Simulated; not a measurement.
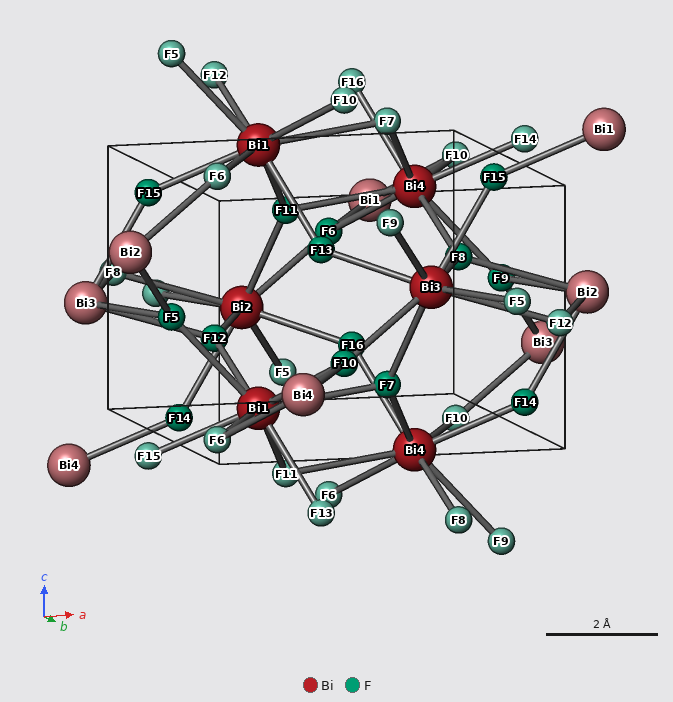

The structure as given in the input (ball-and-stick view of the cell of the calculation, seen at an oblique angle; neighbours outside the cell are drawn fainter; atoms are numbered from 1 in the order of the input).

Field-gradient calculation, with input and output: BiF$_{3}$

The run: field-gradient calculation of BiF$_{3}$ (Pnma, 16 atoms in the cell). Method and program: DFT, r2SCAN, plane-wave PAW, default files, scalar-relativistic, no spin polarisation.

The structure derives from an entry of the Crystallography Open Database. It belongs to a series of runs on one base structure; here: functional r2SCAN. Figures and captions count atoms from 1; the log counts them from 0 in places.

**What the program printed**
```
Bi: output.efg is read without spin–orbit coupling, which moves field gradients at and beside such atoms by some per cent and up to a factor of two; PAW files take it under magnetization.noncollinear and magnetization.spin_orbit
Engine: dft, aarch64-unknown-linux-gnu
Pseudopotentials: kind: paw
Pseudopotential: Bi, paw, valence charge 15, recommended cutoff 500 eV (meta_gga), Bi.paw
Pseudopotential: F, paw, valence charge 7, recommended cutoff 500 eV (meta_gga), F.paw
Functional definition: r2SCAN
  parameter k0 = 0.174
  parameter k1 = 0.065
  parameter a1 = 4.9479
  exchange = r2scan_x(k0 = k0, k1 = k1, a1 = a1)
  correlation = r2scan_c
Crystal: 16 atoms, lattice volume = 222.851 Å³
Basis set: ecut = 500 eV, 5659 PW (Γ), exchange–correlation on 192×216×144 points (64 copies of the dense FFT grid, shifted against one another)
Bands: 88, of which v1, the nominal top of the filled ones, is band 72 counted from 1 (71 counted from 0)
Symmetry: 8 space group operations
Space group: Pnma (ITA 62), of the structure as read, at distance tolerance 6.1e-5 Å
k-points: 36 of 96
Non-local potential: Bi, projectors of the file, l = 0: 2, l = 1: 2, l = 2: 2, l = 3: 2
Non-local potential: F, projectors of the file, l = 0: 2, l = 1: 2, l = 2: 1
PAW form: soft (Blöchl's): semilocal exchange-correlation on the pseudo side does not see the compensation charge
PAW frozen core: Bi, regenerated for the run's functional (the file was generated under x = pbe(κ = 0.804, μ = 0.2195149727645171), c = pbe(β = 0.06672455060314922))
PAW frozen core: F, regenerated for the run's functional (the file was generated under x = pbe(κ = 0.804, μ = 0.2195149727645171), c = pbe(β = 0.06672455060314922))
PAW one-centre angular grid: Bi, 590 points (default); XC on 160 Gauss nodes
PAW one-centre angular grid: F, 302 points (default); XC on 160 Gauss nodes
Initial density: superposition of atomic densities (neutral atoms: chi_scale 0, normalization atom), corrected by the library's trained network
Initial wavefunctions: pseudopotential atomic-orbital guess
Functional: x = r2scan, c = r2scan; τ floored in thin density (d = 2e-4 eV/Å³)
SCF iter   1: F=—  HF=-59368.089234 eV  |F-HF|=—  |Δ(HF+E_count)|=         —  Δρ=1.02e-2  dr2=2.15e-1  dr2_τ=3.94e-1  ethr=1.77e-3  ⟨swp⟩=6.0  Hψ=12140  notcnv=0  defer=21
preconditioner: auto → Resta (q_TF=auto, 2.537 Å⁻¹)  ε∞=3.2  [insulator: Δε(μ)=5.366 eV  Ē_g=20.295 eV  σ=0.010 eV  W_gap=1.00  n_scr=62 (ndim 8)  ℏωp=29.8 eV  f_vac=0.071  D(μ)=0.00/eV (n_scr^D=0)  ε∞_Penn≈3.2]
SCF iter   2: F=—  HF=-59368.273021 eV  |F-HF|=—  |Δ(HF+E_count)|=   1.84e-1  Δρ=4.67e-3  dr2=2.31e-2  dr2_τ=4.92e-3  ethr=1.49e-4  ⟨swp⟩=2.2  Hψ=5597  notcnv=0  defer=354
SCF iter   3: F=—  HF=-59368.273188 eV  |F-HF|=—  |Δ(HF+E_count)|=   1.67e-4  Δρ=1.91e-3  dr2=5.56e-3  dr2_τ=5.77e-4  ethr=1.60e-5  ⟨swp⟩=2.0  Hψ=3036  notcnv=0  defer=354
SCF iter   4: F=—  HF=-59368.272628 eV  |F-HF|=—  |Δ(HF+E_count)|=   5.60e-4  Δρ=3.06e-4  dr2=1.21e-4  dr2_τ=1.69e-5  ethr=3.86e-6  ⟨swp⟩=2.0  Hψ=4476  notcnv=0  defer=354
SCF iter   5: F=—  HF=-59368.272663 eV  |F-HF|=—  |Δ(HF+E_count)|=   3.48e-5  Δρ=8.82e-5  dr2=1.40e-5  dr2_τ=8.81e-7  ethr=8.41e-8  ⟨swp⟩=2.0  Hψ=4841  notcnv=0  defer=354
SCF iter   6: F=—  HF=-59368.272984 eV  |F-HF|=—  |Δ(HF+E_count)|=   3.22e-4  Δρ=4.10e-5  dr2=2.57e-6  dr2_τ=2.17e-7  ethr=9.70e-9  ⟨swp⟩=2.1  Hψ=4319  notcnv=0  defer=354
SCF iter   7: F=—  HF=-59368.272984 eV  |F-HF|=—  |Δ(HF+E_count)|=   5.19e-7  Δρ=9.13e-6  dr2=1.25e-7  dr2_τ=1.87e-8  ethr=1.78e-9  ⟨swp⟩=2.0  Hψ=5388  notcnv=0  defer=354
SCF iter   8: F=-59368.272984 eV  HF=-59368.272984 eV  |F-HF|=6.69e-10  |Δ(HF+E_count)|=   6.95e-8  Δρ=2.02e-6  dr2=8.10e-9  dr2_τ=9.14e-10  ethr=6.94e-11  ⟨swp⟩=11.4  Hψ=15859  notcnv=0
SCF 1 converged in 8 iterations: F = -59368.272984 eV  dr2 = 8.10e-9
  greatest PAW one-centre occupation: 0.992 electrons in one spin orbital (limit 2), on the Bi atom at site 2 (counted from 0), in its partial waves of l = 2
SCF converged after 8 iterations
Free energy (F): -59368.272984 eV
Harris-Foulkes:  -59368.272984 eV  (|F-HF|=6.69e-10)
Internal energy: -59368.272984 eV  (E = F + TS)
E sigma→0 (E₀):  -59368.272984 eV
Fermi energy:    8.336223 eV
--- Per-component energies (eV) ---
  E_band       = -845.309054
  E_kinetic    = 3694.508453
  E_local      = -12115.094122  (includes V_loc(G=0)·N_el)
  E_nonlocal   = 3141.424377
  E_hartree    = 4164.586631
  E_xc         = -1523.000449
  E_vxc        = -2027.415588  (∫ρ·V_xc dr)
  E_paw        = -45185.878369  (= ΣΔE_a)
  E_vpaw       = -2011.207243  (= ΣTr[D̂ρ^β])
  E_aug_tail   = 0.011150  (compensation charges beyond the density's cutoff)
  E_vtau       = 143.283368  (kinetic-family band-sum trace: ∫τ·v_τ [+ j·A + Jᵃ·Aᵃ] dr)
  E_ewald      = -11547.956146
  E_core_change = 3.125490  (= ΣΔE_core)
  E_smearing   = -0.000000  (= −TS)
  E_closure    = -0.000000  (closes the sum)
  Σ components = -59368.272984   (vs F -59368.272984, Δ=0.00e0)
--- Forces (eV/Å), atoms counted from 1 ---
  atom   1  Bi     0.07069241    -0.00000000     0.03611437
  atom   2  Bi    -0.07069241    -0.00000000     0.03611437
  atom   3  Bi     0.07069241     0.00000000    -0.03611437
  atom   4  Bi    -0.07069241     0.00000000    -0.03611437
  atom   5  F     -0.03078207     0.03433792     0.03505849
  atom   6  F      0.03078207    -0.03433792     0.03505849
  atom   7  F     -0.03078207    -0.03433792    -0.03505849
  atom   8  F      0.03078207     0.03433792    -0.03505849
  atom   9  F      0.03078207    -0.03433792    -0.03505849
  atom  10  F     -0.03078207     0.03433792    -0.03505849
  atom  11  F      0.03078207     0.03433792     0.03505849
  atom  12  F     -0.03078207    -0.03433792     0.03505849
  atom  13  F      0.04691114    -0.00000000    -0.05313846
  atom  14  F     -0.04691114    -0.00000000    -0.05313846
  atom  15  F      0.04691114     0.00000000     0.05313846
  atom  16  F     -0.04691114     0.00000000     0.05313846
  max |Σ_I F_I| component: 6.94e-18 eV/Å
--- Stress (GPa, compression-positive) ---
        0.032058      -0.000000      -0.000000
       -0.000000       0.336628       0.000000
       -0.000000       0.000000       0.520064
  P = ⅓ Tr σ = 0.2963 GPa (2.963 kbar)
--- PAW observables at the nuclei: V_zz in 10²¹ V/m², potentials from the cell's mean, atoms counted from 1 ---
  atom   1  Bi V_zz =    +8.593808   η = 0.7020   by run symmetry: allowed   C_q = -107.2234 MHz
            electrostatic potential = -17827.301853 V   contact ρ = 17899585.966491 e/Å³
  atom   2  Bi V_zz =    +8.593808   η = 0.7020   by run symmetry: allowed   C_q = -107.2234 MHz
            electrostatic potential = -17827.301853 V   contact ρ = 17899585.966491 e/Å³
  atom   3  Bi V_zz =    +8.593808   η = 0.7020   by run symmetry: allowed   C_q = -107.2234 MHz
            electrostatic potential = -17827.301853 V   contact ρ = 17899585.966491 e/Å³
  atom   4  Bi V_zz =    +8.593808   η = 0.7020   by run symmetry: allowed   C_q = -107.2234 MHz
            electrostatic potential = -17827.301853 V   contact ρ = 17899585.966491 e/Å³
  atom   5  F  V_zz =    -6.702499   η = 0.7926   by run symmetry: allowed
            electrostatic potential = -741.395725 V   contact ρ = 3121.240237 e/Å³
  atom   6  F  V_zz =    -6.702499   η = 0.7926   by run symmetry: allowed
            electrostatic potential = -741.395725 V   contact ρ = 3121.240237 e/Å³
  atom   7  F  V_zz =    -6.702499   η = 0.7926   by run symmetry: allowed
            electrostatic potential = -741.395725 V   contact ρ = 3121.240237 e/Å³
  atom   8  F  V_zz =    -6.702499   η = 0.7926   by run symmetry: allowed
            electrostatic potential = -741.395725 V   contact ρ = 3121.240237 e/Å³
  atom   9  F  V_zz =    -6.702499   η = 0.7926   by run symmetry: allowed
            electrostatic potential = -741.395725 V   contact ρ = 3121.240237 e/Å³
  atom  10  F  V_zz =    -6.702499   η = 0.7926   by run symmetry: allowed
            electrostatic potential = -741.395725 V   contact ρ = 3121.240237 e/Å³
  atom  11  F  V_zz =    -6.702499   η = 0.7926   by run symmetry: allowed
            electrostatic potential = -741.395725 V   contact ρ = 3121.240237 e/Å³
  atom  12  F  V_zz =    -6.702499   η = 0.7926   by run symmetry: allowed
            electrostatic potential = -741.395725 V   contact ρ = 3121.240237 e/Å³
  atom  13  F  V_zz =    +9.625945   η = 0.6058   by run symmetry: allowed
            electrostatic potential = -741.308759 V   contact ρ = 3121.322150 e/Å³
  atom  14  F  V_zz =    +9.625945   η = 0.6058   by run symmetry: allowed
            electrostatic potential = -741.308759 V   contact ρ = 3121.322150 e/Å³
  atom  15  F  V_zz =    +9.625945   η = 0.6058   by run symmetry: allowed
            electrostatic potential = -741.308759 V   contact ρ = 3121.322150 e/Å³
  atom  16  F  V_zz =    +9.625945   η = 0.6058   by run symmetry: allowed
            electrostatic potential = -741.308759 V   contact ρ = 3121.322150 e/Å³
--- Band table (eV; the first three rows and the last of 36) ---
  k-point 0: bands = ["-17.4337", "-17.4251", "-17.3512", "-17.2577", "-17.0694", "-17.0260", "-17.0243", "-16.9953", "-16.9881", "-16.9678", "-16.8138", "-16.6782", "-16.1641", "-16.1476", "-16.1465", "-16.1438", "-16.1304", "-16.1298", "-16.1221", "-16.0974", "-16.0950", "-16.0934", "-16.0738", "-15.9544", "-15.8917", "-15.6529", "-15.5510", "-15.4978", "-15.4487", "-15.4208", "-15.2381", "-15.2181", "-3.9571", "-3.2343", "-3.2202", "-1.0159", "0.7851", "0.9727", "1.1287", "1.1754", "1.6577", "1.8789", "1.9314", "2.0141", "2.2831", "2.3258", "2.4172", "2.5045", "2.6823", "2.7490", "2.8112", "2.8725", "2.8736", "2.9523", "3.2464", "3.3049", "3.3123", "3.3926", "3.4652", "3.5229", "3.6331", "3.7098", "3.7236", "4.0801", "4.0845", "4.1305", "4.1476", "4.1884", "4.3492", "5.3796", "5.4366", "5.7007", "11.0493", "11.3738", "11.7124", "11.9982", "12.2516", "13.1213", "13.1608", "13.4278", "14.0937", "14.1731", "14.3556", "14.8115", "16.4096", "18.4373", "18.6653", "18.6663"]
  k-point 1: bands = ["-17.4133", "-17.3891", "-17.3440", "-17.2348", "-17.0637", "-17.0624", "-17.0328", "-17.0207", "-16.9826", "-16.9759", "-16.8366", "-16.7299", "-16.1636", "-16.1484", "-16.1420", "-16.1411", "-16.1296", "-16.1292", "-16.1008", "-16.0982", "-16.0897", "-16.0755", "-16.0690", "-15.9066", "-15.8462", "-15.6321", "-15.5439", "-15.5116", "-15.5112", "-15.4126", "-15.2646", "-15.2481", "-3.8556", "-3.3065", "-3.2391", "-1.3651", "0.9161", "0.9809", "1.0498", "1.2776", "1.6943", "1.7908", "2.0698", "2.0772", "2.2434", "2.2831", "2.3447", "2.4970", "2.6020", "2.8557", "2.8638", "2.9878", "2.9989", "3.0169", "3.2539", "3.3468", "3.3990", "3.4247", "3.4754", "3.5327", "3.6088", "3.7111", "3.7887", "3.9415", "4.0645", "4.0842", "4.1958", "4.2111", "4.3452", "5.3266", "5.3300", "5.6278", "11.0061", "11.4748", "11.6239", "11.9843", "12.4187", "13.1329", "13.1875", "13.2945", "13.6911", "14.2470", "14.3138", "14.6084", "17.0338", "18.7140", "18.8091", "19.1368"]
  k-point 2: bands = ["-17.3772", "-17.3274", "-17.2750", "-17.1785", "-17.1351", "-17.0709", "-17.0595", "-17.0473", "-16.9969", "-16.9648", "-16.8855", "-16.8667", "-16.1584", "-16.1465", "-16.1455", "-16.1401", "-16.1278", "-16.1269", "-16.0997", "-16.0940", "-16.0874", "-16.0804", "-15.9435", "-15.8028", "-15.7445", "-15.6335", "-15.5767", "-15.5345", "-15.5208", "-15.4429", "-15.3337", "-15.3292", "-3.6377", "-3.4428", "-3.1779", "-2.0688", "1.0082", "1.0752", "1.1155", "1.3955", "1.4790", "1.6712", "2.0124", "2.1355", "2.2817", "2.2996", "2.3495", "2.7105", "2.7255", "2.7960", "2.9052", "3.1818", "3.2296", "3.3070", "3.3387", "3.3852", "3.3901", "3.4727", "3.5688", "3.5734", "3.5802", "3.7121", "3.7405", "3.8434", "3.9861", "4.0349", "4.2426", "4.3323", "4.3428", "5.0649", "5.1912", "5.3948", "11.0036", "11.4155", "11.8084", "11.9892", "12.4844", "12.9915", "13.0568", "13.3855", "13.6205", "13.9798", "14.2075", "14.2439", "18.2483", "19.1621", "19.1829", "19.2114"]
  k-point 35: bands = ["-17.3069", "-17.3069", "-17.3069", "-17.3069", "-17.0826", "-17.0826", "-17.0826", "-17.0826", "-16.8829", "-16.8829", "-16.8829", "-16.8829", "-16.1424", "-16.1424", "-16.1424", "-16.1424", "-16.0988", "-16.0988", "-16.0988", "-16.0988", "-16.0016", "-16.0016", "-16.0016", "-16.0016", "-15.7144", "-15.7144", "-15.7144", "-15.7144", "-15.3378", "-15.3378", "-15.3378", "-15.3378", "-3.0894", "-3.0894", "-3.0894", "-3.0894", "1.0048", "1.0048", "1.0048", "1.0048", "1.6355", "1.6355", "1.6355", "1.6355", "2.3197", "2.3197", "2.3197", "2.3197", "3.1045", "3.1045", "3.1045", "3.1045", "3.4213", "3.4213", "3.4213", "3.4213", "3.6319", "3.6319", "3.6319", "3.6319", "3.7553", "3.7553", "3.7553", "3.7553", "4.0706", "4.0706", "4.0706", "4.0706", "5.1860", "5.1860", "5.1860", "5.1860", "11.1126", "11.1126", "11.1126", "11.1126", "12.9702", "12.9702", "12.9702", "12.9702", "14.3683", "14.3683", "14.3683", "14.3683", "18.8094", "18.8094", "18.8094", "18.8094"]
--- Löwdin populations: 16 sites ---
  site symbol       q [e]
     0     Bi     13.1581
     1     Bi     13.1581
     2     Bi     13.1581
     3     Bi     13.1581
     4      F      7.5758
     5      F      7.5758
     6      F      7.5758
     7      F      7.5758
     8      F      7.5758
     9      F      7.5758
    10      F      7.5758
    11      F      7.5758
    12      F      7.5657
    13      F      7.5657
    14      F      7.5657
    15      F      7.5657
  spilling = 0.003460 (of n_electrons = 144.000000)
```

**File populations.tsv**
```
# site	symbol	l	j	q
# orbitals = lowdin
# n_electrons = 144.000000
# spilling = 0.003460
0	Bi	0_6S	-	1.957476
0	Bi	1_6P	-	1.202786
0	Bi	2_5D	-	9.997815
1	Bi	0_6S	-	1.957476
1	Bi	1_6P	-	1.202786
1	Bi	2_5D	-	9.997815
2	Bi	0_6S	-	1.957476
2	Bi	1_6P	-	1.202786
2	Bi	2_5D	-	9.997815
3	Bi	0_6S	-	1.957476
3	Bi	1_6P	-	1.202786
3	Bi	2_5D	-	9.997815
4	F	0_2S	-	1.921894
4	F	1_2P	-	5.653925
5	F	0_2S	-	1.921894
5	F	1_2P	-	5.653925
6	F	0_2S	-	1.921894
6	F	1_2P	-	5.653925
7	F	0_2S	-	1.921894
7	F	1_2P	-	5.653925
8	F	0_2S	-	1.921894
8	F	1_2P	-	5.653925
9	F	0_2S	-	1.921894
9	F	1_2P	-	5.653925
10	F	0_2S	-	1.921894
10	F	1_2P	-	5.653925
11	F	0_2S	-	1.921894
11	F	1_2P	-	5.653925
12	F	0_2S	-	1.917187
12	F	1_2P	-	5.648538
13	F	0_2S	-	1.917187
13	F	1_2P	-	5.648538
14	F	0_2S	-	1.917187
14	F	1_2P	-	5.648538
15	F	0_2S	-	1.917187
15	F	1_2P	-	5.648538
```

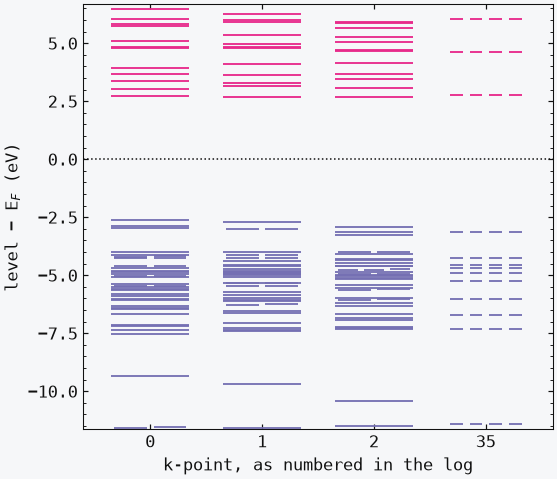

Kohn–Sham levels near the Fermi level (dotted) at the few k-points that the log prints; levels within 0.02 eV of each other stand side by side. Among these points the highest filled and lowest empty levels are 5.30 eV apart; the gap on the full mesh, 5.27 eV, has an edge at a point that isn't printed.

The run was set up as follows.

**Input file**
```yaml
crystal:
  lattice:
    - [6.5614, 0.0, 0.0]
    - [0.0, 7.0153, 0.0]
    - [0.0, 0.0, 4.8414]
  atoms:
    - { symbol: Bi, position: [0.3547, 0.25, 0.0349] }
    - { symbol: Bi, position: [0.1453, 0.75, 0.5349] }
    - { symbol: Bi, position: [0.8547, 0.25, 0.4651] }
    - { symbol: Bi, position: [0.6453, 0.75, 0.9651] }
    - { symbol: F, position: [0.1652, 0.0577, 0.3528] }
    - { symbol: F, position: [0.3348, 0.9423, 0.8528] }
    - { symbol: F, position: [0.6652, 0.4423, 0.1472] }
    - { symbol: F, position: [0.8348, 0.5577, 0.6472] }
    - { symbol: F, position: [0.8348, 0.9423, 0.6472] }
    - { symbol: F, position: [0.6652, 0.0577, 0.1472] }
    - { symbol: F, position: [0.3348, 0.5577, 0.8528] }
    - { symbol: F, position: [0.1652, 0.4423, 0.3528] }
    - { symbol: F, position: [0.5361, 0.25, 0.6271] }
    - { symbol: F, position: [0.9639, 0.75, 0.1271] }
    - { symbol: F, position: [0.0361, 0.25, 0.8729] }
    - { symbol: F, position: [0.4639, 0.75, 0.3729] }
kpoints:
  mp_grid: { grid: [4, 4, 6] }
scf:
  occupations: { method: fermi_dirac, width: 0.01 }
hamiltonian:
  xc: r2scan
  pseudopotentials: { kind: paw }
output:
  forces: true
  stress: true
  populations: true
  efg: { quadrupole_moments_barn: { Bi: -0.516 }, contact_densities: true }
```

Launched with:
```bash
dft run input.yaml --threads 4 --pin off --max-ram 8192MiB --backend cpu --events-out ev --progress --plain --runs-dir out
```

**Results in brief**

| quantity | value |
| --- | --- |
| outcome | converged |
| space group (tolerance 0.01 Å) | Pnma (62) |
| electrons treated | 144 |
| free energy | −59368.2730 eV |
| Fermi energy | 8.336 eV |
| gap on the k-point mesh | 5.27 eV |
| pressure | 0.30 GPa |
| field gradient V_zz (10²¹ V/m²) | Bi 8.59, Bi 8.59, Bi 8.59, Bi 8.59, F −6.70, F −6.70, F −6.70, F −6.70 (the first 8 of 16 sites) |
| largest force (length of the vector) | 0.079 eV/Å |
| hardware | 4 threads of Arm Neoverse N1, 54 GiB of memory available, shared host |
| wall time | 57 s (CPU time 3.7 min) |
| peak memory | 1.6 GiB |

**Notes**

The program warns: the field gradients leave out spin–orbit coupling. Spin–orbit coupling is left out, which matters for Bi.
